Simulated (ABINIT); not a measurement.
Two runs on CO2 (Cmce).

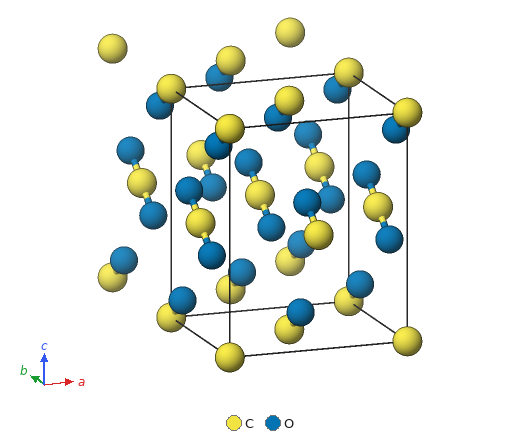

The structure (carbon yellow, oxygen blue). Bonds to atoms that aren't drawn are left out. 1×2×1 conventional cells are drawn. Some periodic images of atoms are drawn too.

It takes space group Cmce (No. 64, orthorhombic). The conventional cell has a = 5.272 Å, b = 4.775 Å, c = 6.587 Å, α = 90.00°, β = 90.00°, γ = 90.00°. Nearest to C lie 2 O at 1.17 Å. O has 1 C at 1.17 Å nearest. Farther neighbours and most contacts between anions are not listed.

```
C O
1.0
     2.63591   -2.38738    0.00000
     2.63591    2.38738    0.00000
     0.00000    0.00000    6.58717
C O
2 4
Direct
  0.00000 0.00000 0.00000
  0.50000 0.50000 0.50000
  0.80651 0.19349 0.89184
  0.19349 0.80651 0.10816
  0.69349 0.30651 0.39184
  0.30651 0.69349 0.60816
```

The cell and positions are those that the Materials Project relaxed with its own functionals (PBE, PBE+U or r2SCAN), kept fixed.

The first (ABINIT, G0W0 on PBEsol, norm-conserving files, 4×4×2 mesh, 92 bands, screening to 130.6 eV, Godby-Needs plasmon pole) moved the gap on the mesh from 6.58 eV to 10.15 eV.

What gap does the second give (ABINIT, evGW0 on PBEsol, norm-conserving files, 4×4×2 mesh, 92 bands, screening to 130.6 eV, Godby-Needs plasmon pole, carried to self-consistency)?

10.57 eV, that is +0.42 eV from the first. Updating the levels in G widens the gap a little.

The 4×4×2 mesh is coarse for this cell, which bears on the long-range parts of exchange and screening.

Wall times in the study that this comes from, which may hold more runs than are used here (ABINIT, PBEsol, CO2, 6 atoms, cutoff 37 Ha), all on 8 MPI ranks of Arm Neoverse V2, shared host:

| run | k-mesh | bands | screening cutoff | frequencies | runs | wall time |
| --- | --- | --- | --- | --- | --- | --- |
| SCF | 6×6×4 | – | – | – | 1 | 24 s |
| states at fixed density | 4×4×2 | 100 | – | – | 1 | 27 s |
| screening | 4×4×2 | 92 | 4.8 Ha | plasmon pole | 1 | 42 s |
| G0W0 self-energy | 4×4×2 | 92 | 4.8 Ha | plasmon pole | 1 | 7.2 s |
| evGW0 self-energy, one cycle | 4×4×2 | 92 | 4.8 Ha | plasmon pole | 3 | 4.1 min each |

Each time is that of one step. Some steps read the files of earlier runs, which need not all be listed here.

[Paths, hosts, dates, memory and timing lines, banners, echoed tables and standing remarks are left out of the program output.]

[Logs are printed without paths, hosts, clocks, repeated set-up lines and the standing remarks that a program may print on its own settings, such as how far it seeks lower states.]

[Runs of the session that timed out or met a known fault of the program may be left out.]

[Hosts, paths, dates, database ids (printed as entryN), source tags and the programs' standing remarks are cut or masked in the printed files.]

[G0W0 gaps are taken among the corrected bands and points alone; a level outside them can change the order at an edge.]

[Where the unnamed code stands beside ABINIT at settings called matched, ABINIT's density can come from a denser mesh and the files from another edition; pairs whose starting gaps differed by over 0.03 eV were left out, so agreement reads better than it is.]
